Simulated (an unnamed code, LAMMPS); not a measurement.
# Amorphous 62In2O3-38SiO2 (mol %) (89 atoms) under strain

How stiff is amorphous 62In2O3-38SiO2 (mol %) (89 atoms), and how do its levels respond to strain?

Main program and level: unnamed code; Kohn-Sham DFT, r2SCAN, PAW (set soft_1), plane waves.

## (1) The structure

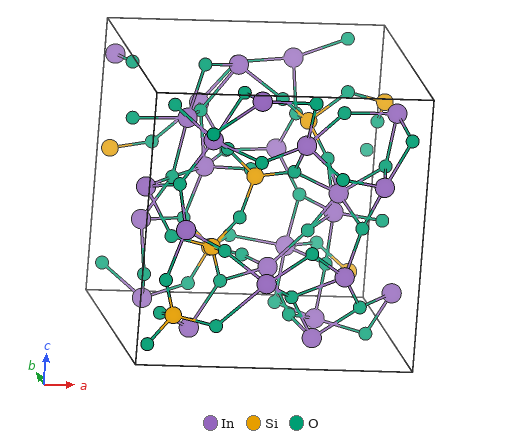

Start, viewed slightly off an axis; indium purple, silicon orange, oxygen teal. Bonds to atoms that aren't drawn are left out.

The cell holds 89 atoms: 26 In, 8 Si and 55 O. Cell: a = 10.779 Å, b = 10.779 Å, c = 10.779 Å, α = 90.0°, β = 90.0°, γ = 90.0°. 89 atoms (26 Sc, 8 Si, 55 O) placed at random at 3.2 g/cm³, melted at 5000 K for 10 ps at fixed volume with the Morse and Coulomb pair potential with partial charges (Pedone, Malavasi, Menziani, Cormack and Segre, J. Phys. Chem. B 110, 11780 (2006)). Quenched from 5000 K to 300 K at 50 K/ps and fixed volume, held 10 ps at zero pressure, then minimised at fixed cell. Then Sc was replaced by In and the cell scaled by 1.031 (the potential has no terms for the new elements, so the cell is a start for a DFT relaxation).

What the set-up can't give: The quench rate of 50 K/ps far exceeds what a furnace or splat quench reaches, so expect more defects and frozen-in strain than in a real sample. The network of bonds at the start is that of the classical potential that made the cell, and needn't be the one that DFT or experiment would give. Sampling is at Γ alone.

## (2) Single point at the start

A single point comes first, to see the forces before anything moves.

The input, input.yaml:

```yaml
crystal:
  lattice:
    - [10.77896, 0.0, 0.0]
    - [0.0, 10.77896, 0.0]
    - [0.0, 0.0, 10.77896]
  atoms:
    - { symbol: In, position: [0.53422, 0.4316, 0.2555] }
    - { symbol: In, position: [0.33028, 0.69431, 0.54693] }
    - { symbol: In, position: [0.42268, 0.68073, 0.92719] }
    - { symbol: In, position: [0.87413, 0.13303, 0.63822] }
    - { symbol: In, position: [0.59191, 0.18413, 0.77094] }
    - { symbol: In, position: [0.13772, 0.66649, 0.06599] }
    - { symbol: In, position: [0.79184, 0.60899, 0.41451] }
    - { symbol: In, position: [0.254, 0.36341, 0.04334] }
    - { symbol: In, position: [0.66413, 0.79273, 0.23733] }
    - { symbol: In, position: [0.3356, 0.90668, 0.724] }
    - { symbol: In, position: [0.09958, 0.60557, 0.37106] }
    - { symbol: In, position: [0.45962, 0.05096, 0.29522] }
    - { symbol: In, position: [0.22083, 0.5179, 0.77111] }
    - { symbol: In, position: [0.06446, 0.38473, 0.5509] }
    - { symbol: In, position: [0.67562, 0.2416, 0.05074] }
    - { symbol: In, position: [0.93523, 0.31929, 0.86117] }
    - { symbol: In, position: [0.66026, 0.89486, 0.90048] }
    - { symbol: In, position: [0.62637, 0.90545, 0.56274] }
    - { symbol: In, position: [0.75868, 0.37909, 0.5466] }
    - { symbol: In, position: [0.74561, 0.57143, 0.03379] }
    - { symbol: In, position: [0.1571, 0.06497, 0.48141] }
    - { symbol: In, position: [0.02963, 0.95437, 0.88118] }
    - { symbol: In, position: [0.97627, 0.37087, 0.18769] }
    - { symbol: In, position: [0.39219, 0.04358, 0.96595] }
    - { symbol: In, position: [0.75231, 0.11871, 0.30968] }
    - { symbol: In, position: [0.26068, 0.21447, 0.7737] }
    - { symbol: Si, position: [0.68148, 0.63729, 0.73961] }
    - { symbol: Si, position: [0.92018, 0.90135, 0.11939] }
    - { symbol: Si, position: [0.01562, 0.848, 0.56371] }
    - { symbol: Si, position: [0.95935, 0.68047, 0.80435] }
    - { symbol: Si, position: [0.3818, 0.7372, 0.24018] }
    - { symbol: Si, position: [0.46009, 0.4148, 0.59183] }
    - { symbol: Si, position: [0.3021, 0.30048, 0.35899] }
    - { symbol: Si, position: [0.13947, 0.08768, 0.16173] }
    - { symbol: O, position: [0.73717, 0.27912, 0.86869] }
    - { symbol: O, position: [0.8377, 0.23044, 0.1705] }
    - { symbol: O, position: [0.80557, 0.94272, 0.21132] }
    - { symbol: O, position: [0.6329, 0.75197, 0.04061] }
    - { symbol: O, position: [0.03791, 0.00596, 0.07511] }
    - { symbol: O, position: [0.67187, 0.44904, 0.38906] }
    - { symbol: O, position: [0.00746, 0.7854, 0.15894] }
    - { symbol: O, position: [0.31858, 0.14787, 0.38669] }
    - { symbol: O, position: [0.61166, 0.03212, 0.41511] }
    - { symbol: O, position: [0.47202, 0.56339, 0.57702] }
    - { symbol: O, position: [0.57932, 0.18302, 0.21388] }
    - { symbol: O, position: [0.96165, 0.79903, 0.70071] }
    - { symbol: O, position: [0.1209, 0.23811, 0.1285] }
    - { symbol: O, position: [0.91074, 0.33192, 0.66323] }
    - { symbol: O, position: [0.85161, 0.89828, 0.97434] }
    - { symbol: O, position: [0.18833, 0.54886, 0.54527] }
    - { symbol: O, position: [0.96965, 0.9904, 0.54403] }
    - { symbol: O, position: [0.35101, 0.35169, 0.2212] }
    - { symbol: O, position: [0.74702, 0.56781, 0.62186] }
    - { symbol: O, position: [0.95854, 0.11963, 0.81477] }
    - { symbol: O, position: [0.40664, 0.36551, 0.45245] }
    - { symbol: O, position: [0.27502, 0.54327, 0.96154] }
    - { symbol: O, position: [0.17203, 0.88463, 0.58156] }
    - { symbol: O, position: [0.69693, 0.77619, 0.43116] }
    - { symbol: O, position: [0.2891, 0.04937, 0.13631] }
    - { symbol: O, position: [0.94432, 0.48311, 0.42268] }
    - { symbol: O, position: [0.99249, 0.74425, 0.46099] }
    - { symbol: O, position: [0.82054, 0.21082, 0.46508] }
    - { symbol: O, position: [0.3634, 0.23549, 0.94494] }
    - { symbol: O, position: [0.90896, 0.44864, 0.01583] }
    - { symbol: O, position: [0.78336, 0.63617, 0.21744] }
    - { symbol: O, position: [0.57231, 0.58763, 0.83059] }
    - { symbol: O, position: [0.58367, 0.33243, 0.63403] }
    - { symbol: O, position: [0.41712, 0.09739, 0.72698] }
    - { symbol: O, position: [0.70388, 0.04704, 0.68604] }
    - { symbol: O, position: [0.66405, 0.78813, 0.72519] }
    - { symbol: O, position: [0.45251, 0.87292, 0.88562] }
    - { symbol: O, position: [0.30237, 0.70208, 0.75035] }
    - { symbol: O, position: [0.43669, 0.85644, 0.5658] }
    - { symbol: O, position: [0.47514, 0.61847, 0.24798] }
    - { symbol: O, position: [0.05258, 0.74689, 0.90949] }
    - { symbol: O, position: [0.03185, 0.56195, 0.75391] }
    - { symbol: O, position: [0.15975, 0.33381, 0.38507] }
    - { symbol: O, position: [0.34817, 0.38514, 0.69714] }
    - { symbol: O, position: [0.81583, 0.64254, 0.84789] }
    - { symbol: O, position: [0.1375, 0.34353, 0.86501] }
    - { symbol: O, position: [0.47317, 0.8612, 0.25234] }
    - { symbol: O, position: [0.27441, 0.71531, 0.35104] }
    - { symbol: O, position: [0.21716, 0.00681, 0.85128] }
    - { symbol: O, position: [0.62343, 0.42792, 0.08442] }
    - { symbol: O, position: [0.59375, 0.07774, 0.95423] }
    - { symbol: O, position: [0.14999, 0.20798, 0.61103] }
    - { symbol: O, position: [0.10941, 0.52214, 0.19232] }
    - { symbol: O, position: [0.31429, 0.74468, 0.10312] }
    - { symbol: O, position: [0.09582, 0.05064, 0.30039] }
kpoints:
  mp_grid: { grid: [1, 1, 1] }
hamiltonian:
  xc: r2scan
  pseudopotentials: { kind: paw, paw: { folder: soft_1 } }
scf:
  occupations: { method: gaussian, width: 0.025 }
output:
  forces: true
```

Started as:

```sh
> dft run input.yaml --threads 4 --pin off --max-ram 15872MiB --backend cpu --events-out ev --progress --plain --runs-dir out
```

Numbers of over 12 decimals in the logs are rounded to 6 here.

What it wrote:

```text
[...]
Pseudopotentials: kind: paw
Pseudopotential: In, paw, valence charge 13, recommended cutoff 500 eV (meta_gga), soft_1/In.paw
Pseudopotential: Si, paw, valence charge 4, recommended cutoff 500 eV (meta_gga), soft_1/Si.paw
Pseudopotential: O, paw, valence charge 6, recommended cutoff 500 eV (meta_gga), soft_1/O.paw
[...]
Crystal: 89 atoms, lattice volume = 1252.364 Å³
Basis set: ecut = 500 eV, 31799 PW (Γ), exchange–correlation on 320×320×320 points (64 copies of the dense FFT grid, shifted against one another)
Bands: 439, of which v1, the nominal top of the filled ones, is band 350 counted from 1 (349 counted from 0)
Symmetry: 1 space group operations
Space group: P1 (ITA 1), of the structure as read, at distance tolerance 1.1e-4 Å
k-points: 1
[...]
Initial density: superposition of atomic densities (chi_scale 0.1, normalization cell, long waves kept (reshape's long-wave potential 0.79 eV rms))
Initial wavefunctions: pseudopotential atomic-orbital guess
[...]
SCF iter   1: F=—  HF=-182342.343330 eV  |F-HF|=—  |Δ(HF+E_count)|=         —  Δρ=7.91e-2  dr2=8.39e1  dr2_τ=6.42e0  ethr=3.10e-3  ⟨swp⟩=6.0  Hψ=1863  notcnv=0  defer=9
preconditioner: auto → Resta (q_TF=auto, 2.476 Å⁻¹)  ε∞=3.5  [insulator: Δε(μ)=0.596 eV  Ē_g=17.395 eV  σ=0.025 eV  W_gap=1.00  n_scr=340 (ndim 8)  ℏωp=27.8 eV  f_vac=0.025  D(μ)=0.00/eV (n_scr^D=0)  ε∞_Penn≈3.5]
SCF iter   2: F=—  HF=-182326.175731 eV  |F-HF|=—  |Δ(HF+E_count)|=    1.62e1  Δρ=3.94e-2  dr2=1.74e1  dr2_τ=1.09e0  ethr=3.10e-3  ⟨swp⟩=3.0  Hψ=858  notcnv=0  defer=85
SCF iter   3: F=—  HF=-182324.902271 eV  |F-HF|=—  |Δ(HF+E_count)|=    1.27e0  Δρ=1.25e-2  dr2=2.68e0  dr2_τ=2.35e-1  ethr=2.48e-3  ⟨swp⟩=3.0  Hψ=821  notcnv=0  defer=52
automatic band count: iteration 3 solves 406 bands in place of 439: the levels show a gap, and the empty bands left out lie too high to hold charge; the band table lists the bands solved (type scf.n_extra_bands for more)
SCF iter   4: F=—  HF=-182324.597372 eV  |F-HF|=—  |Δ(HF+E_count)|=   3.05e-1  Δρ=4.89e-3  dr2=2.31e-1  dr2_τ=2.45e-2  ethr=3.83e-4  ⟨swp⟩=2.0  Hψ=792  notcnv=0  defer=52
SCF iter   5: F=—  HF=-182324.634367 eV  |F-HF|=—  |Δ(HF+E_count)|=   3.70e-2  Δρ=2.15e-3  dr2=5.13e-2  dr2_τ=5.62e-3  ethr=3.30e-5  ⟨swp⟩=2.0  Hψ=705  notcnv=0  defer=52
[...]
SCF iter  12: F=—  HF=-182324.635948 eV  |F-HF|=—  |Δ(HF+E_count)|=   3.37e-7  Δρ=4.15e-6  dr2=2.04e-7  dr2_τ=2.05e-8  ethr=9.51e-11  ⟨swp⟩=2.0  Hψ=704  notcnv=0  defer=52
SCF iter  13: F=-182324.635948 eV  HF=-182324.635948 eV  |F-HF|=1.02e-9  |Δ(HF+E_count)|=   3.59e-8  Δρ=9.83e-7  dr2=1.36e-8  dr2_τ=1.04e-9  ethr=1.43e-11  ⟨swp⟩=4.0  Hψ=1271  notcnv=0
SCF 1 converged in 13 iterations: F = -182324.635948 eV  dr2 = 1.36e-8
[...]
SCF converged after 13 iterations
Free energy (F): -182324.635948 eV
Harris-Foulkes:  -182324.635948 eV  (|F-HF|=1.02e-9)
Internal energy: -182324.635948 eV  (E = F + TS)
E sigma→0 (E₀):  -182324.635948 eV
Fermi energy:    6.830962 eV
--- Per-component energies (eV) ---
[...]
Σ components = -182324.635948   (vs F -182324.635948, Δ=0.00e0)
--- Forces (eV/Å), atoms counted from 1 ---
  atom   1  In     0.26075998     0.46739458     0.51356052
  atom   2  In     0.65729904    -0.89659205    -0.18854622
  atom   3  In     0.67798421     0.37516770    -0.24364791
  atom   4  In     0.26814417    -1.03624694     0.16495094
[...]
atom  89  O      0.00545504     0.22021754    -0.17867634
  max |Σ_I F_I| component: 9.33e-5 eV/Å
```

The job ended after 53 s (4 threads of Arm Neoverse V1, shared host; peak memory 3.5 GiB).

The r.m.s. force at the start is 0.41 eV/Å.

## (3) Cell and atoms relaxed

The cell is relaxed with the atoms, since the starting lattice needn't suit this functional.

The input, input.yaml:

```yaml
crystal:
  lattice:
    - [10.77896, 0.0, 0.0]
    - [0.0, 10.77896, 0.0]
    - [0.0, 0.0, 10.77896]
  atoms:
    [... the 89 atom lines of step 2 ...]
kpoints:
  mp_grid: { grid: [1, 1, 1] }
hamiltonian:
  xc: r2scan
  pseudopotentials: { kind: paw, paw: { folder: soft_1 } }
scf:
  occupations: { method: gaussian, width: 0.025 }
output:
  forces: true
relax:
  f_tol: 0.05
  max_steps: 150
  cell: {}
```

What it wrote:

```text
[...]
Crystal: 89 atoms, lattice volume = 1252.364 Å³
Basis set: ecut = 500 eV, 31799 PW (Γ), exchange–correlation on 320×320×320 points (64 copies of the dense FFT grid, shifted against one another)
Bands: 439, of which v1, the nominal top of the filled ones, is band 350 counted from 1 (349 counted from 0)
Symmetry: 1 space group operations
[...]
k-points: 1
[...]
SCF iter   1: F=—  HF=-182342.343330 eV  |F-HF|=—  |Δ(HF+E_count)|=         —  Δρ=7.91e-2  dr2=8.39e1  dr2_τ=6.42e0  ethr=3.10e-3  ⟨swp⟩=6.0  Hψ=1863  notcnv=0  defer=9
[...]
SCF iter  13: F=-182324.635948 eV  HF=-182324.635948 eV  |F-HF|=1.11e-9  |Δ(HF+E_count)|=   3.59e-8  Δρ=9.83e-7  dr2=1.37e-8  dr2_τ=1.04e-9  ethr=1.43e-11  ⟨swp⟩=4.0  Hψ=1271  notcnv=0
SCF 1 converged in 13 iterations: F = -182324.635948 eV  dr2 = 1.37e-8
[...]
relax step   1: F+E_penalty+E_count = -182324.63594832 eV  Δ(F+E_penalty+E_count) = +0.000e0 eV  max|allowed force component| = 1.505e0 eV/Å  Δτ_max = 0.0000 Å  P = -7.632 GPa  Ω = 1252.364 Å³  (13 SCF iters, dr2 threshold 1.00e-7 eV, accepted)
[... from here on, the SCF cycles and remarks between the steps are left out ...]
relax step   2: F+E_penalty+E_count = -182327.57237721 eV  Δ(F+E_penalty+E_count) = -2.936e0 eV  max|allowed force component| = 1.485e0 eV/Å  Δτ_max = 0.1916 Å  P = +0.263 GPa  Ω = 1169.652 Å³  energy of the carried Pulay correction = +3.770e-2 eV  (9 SCF iters, dr2 threshold 8.90e-6 eV, accepted)
relax step   3: F+E_penalty+E_count = -182328.26056112 eV  Δ(F+E_penalty+E_count) = -6.882e-1 eV  max|allowed force component| = 1.016e0 eV/Å  Δτ_max = 0.0746 Å  P = +0.188 GPa  Ω = 1170.420 Å³  energy of the carried Pulay correction = +3.733e-2 eV  (7 SCF iters, dr2 threshold 8.90e-6 eV, accepted)
relax step   4: F+E_penalty+E_count = -182328.66254542 eV  Δ(F+E_penalty+E_count) = -4.020e-1 eV  max|allowed force component| = 1.553e0 eV/Å  Δτ_max = 0.2000 Å  P = -0.100 GPa  Ω = 1167.601 Å³  energy of the carried Pulay correction = +3.868e-2 eV  (9 SCF iters, dr2 threshold 8.90e-6 eV, accepted)
relax step   5: F+E_penalty+E_count = -182328.83705913 eV  Δ(F+E_penalty+E_count) = -1.745e-1 eV  max|allowed force component| = 3.447e-1 eV/Å  Δτ_max = 0.2000 Å  P = -0.060 GPa  Ω = 1157.540 Å³  energy of the carried Pulay correction = +4.351e-2 eV  (8 SCF iters, dr2 threshold 8.90e-6 eV, accepted)
relax step   6: F+E_penalty+E_count = -182328.87075448 eV  Δ(F+E_penalty+E_count) = -3.370e-2 eV  max|allowed force component| = 1.935e-1 eV/Å  Δτ_max = 0.1642 Å  P = +0.031 GPa  Ω = 1154.704 Å³  energy of the carried Pulay correction = +4.488e-2 eV  (8 SCF iters, dr2 threshold 7.43e-6 eV, accepted)
relax step   7: F+E_penalty+E_count = -182328.89636496 eV  Δ(F+E_penalty+E_count) = -2.561e-2 eV  max|allowed force component| = 7.738e-2 eV/Å  Δτ_max = 0.0798 Å  P = +0.008 GPa  Ω = 1154.032 Å³  energy of the carried Pulay correction = +4.520e-2 eV  (8 SCF iters, dr2 threshold 2.34e-6 eV, accepted)
relax step   8: F+E_penalty+E_count = -182328.90049217 eV  Δ(F+E_penalty+E_count) = -4.127e-3 eV  max|allowed force component| = 3.433e-2 eV/Å  Δτ_max = 0.0291 Å  P = -0.012 GPa  Ω = 1154.797 Å³  energy of the carried Pulay correction = +4.483e-2 eV  (8 SCF iters, dr2 threshold 3.74e-7 eV, accepted)
relax step   9: F+E_penalty+E_count = -182328.84819907 eV  Δ(F+E_penalty+E_count) = +5.229e-2 eV  max|allowed force component| = 3.459e-2 eV/Å  Δτ_max = 0.0000 Å  P = +0.010 GPa  Ω = 1154.797 Å³  stress off target by 2.42e-2 GPa  SCF on the basis re-selected at this cell (its energy is not comparable with the rows above)  (7 SCF iters)
basis re-selected at this cell: Δ(F+E_penalty+E_count) = +5.229e-2 eV, ΔP = +0.021 GPa vs the last step (what re-selecting the basis moved, of the pressure what is left beyond the Pulay correction that the steps carried, after the strain that the cell walked since its last selection, [...]
SCF converged after 7 iterations
Free energy (F): -182328.848199 eV
[...]
Internal energy: -182328.848199 eV  (E = F + TS)
E sigma→0 (E₀):  -182328.848199 eV
Fermi energy:    8.076907 eV
[...]
--- Forces (eV/Å), atoms counted from 1 ---
  atom   1  In    -0.00054160    -0.00258230    -0.00297554
  atom   2  In     0.01173016    -0.00089597    -0.00888695
  atom   3  In     0.01285656     0.00309603    -0.00033783
  atom   4  In    -0.00347609    -0.00157522    -0.00582650
  atom   5  In     0.00325151     0.00898708    -0.00933521
  atom   6  In     0.00326927     0.00187368    -0.00133069
  atom   7  In    -0.00561432     0.00627657     0.01305403
  atom   8  In     0.00769635    -0.00671570     0.01182531
  atom   9  In     0.01002014     0.01664690     0.00401337
  atom  10  In     0.00540027     0.00122651    -0.00539890
  atom  11  In    -0.01249413    -0.00185494     0.00648646
  atom  12  In     0.00559870    -0.00181940     0.00407751
  atom  13  In     0.00973039     0.00024165    -0.00183149
  atom  14  In    -0.01055244    -0.00220967     0.00607930
[...]
atom  88  O     -0.00121993    -0.00302610     0.00408093
  atom  89  O     -0.00478924     0.00239344     0.00845323
  max |Σ_I F_I| component: 7.46e-5 eV/Å
--- Stress (GPa, compression-positive) ---
        0.005960      -0.010526      -0.002509
       -0.010526       0.006195      -0.010708
       -0.002511      -0.010708       0.016710
  P = ⅓ Tr σ = 0.0096 GPa (0.096 kbar)
--- Relaxed structure (8 steps of the walk, 8 accepted, 1 SCFs on fresh bases) ---
  F+E_penalty+E_count = -182328.84819907 eV   max|allowed force component| = 3.459e-2 eV/Å   (the final SCF, on the basis selected at the relaxed cell)
  cell:  # Å, volume = 1154.7968 Å³
    - [10.321027, -0.141735, -0.121400]
    - [-0.141735, 10.522484, 0.075924]
    - [-0.121400, 0.075924, 10.637129]
  atoms:
    - { symbol: In, position: [0.537247, 0.439142, 0.259951] }
    - { symbol: In, position: [0.352834, 0.683078, 0.534605] }
    - { symbol: In, position: [0.446181, 0.680790, 0.925186] }
    - { symbol: In, position: [0.882322, 0.129697, 0.649021] }
[...]
- { symbol: O, position: [0.069290, 0.057046, 0.299085] }
```

Elapsed: 6.2 min, on 4 threads; peak memory 3.5 GiB; 24 min of CPU time.

The relaxation converged after 8 steps, with a largest force component of 0.035 eV/Å.

(Part 1 of 4 ends here.)

[Logs are printed without paths, hosts, clocks, repeated set-up lines and the standing remarks that a program may print on its own settings, such as how far it seeks lower states.]

[Hosts, paths, dates, database ids (printed as entryN), source tags and the programs' standing remarks are cut or masked in the printed files.]
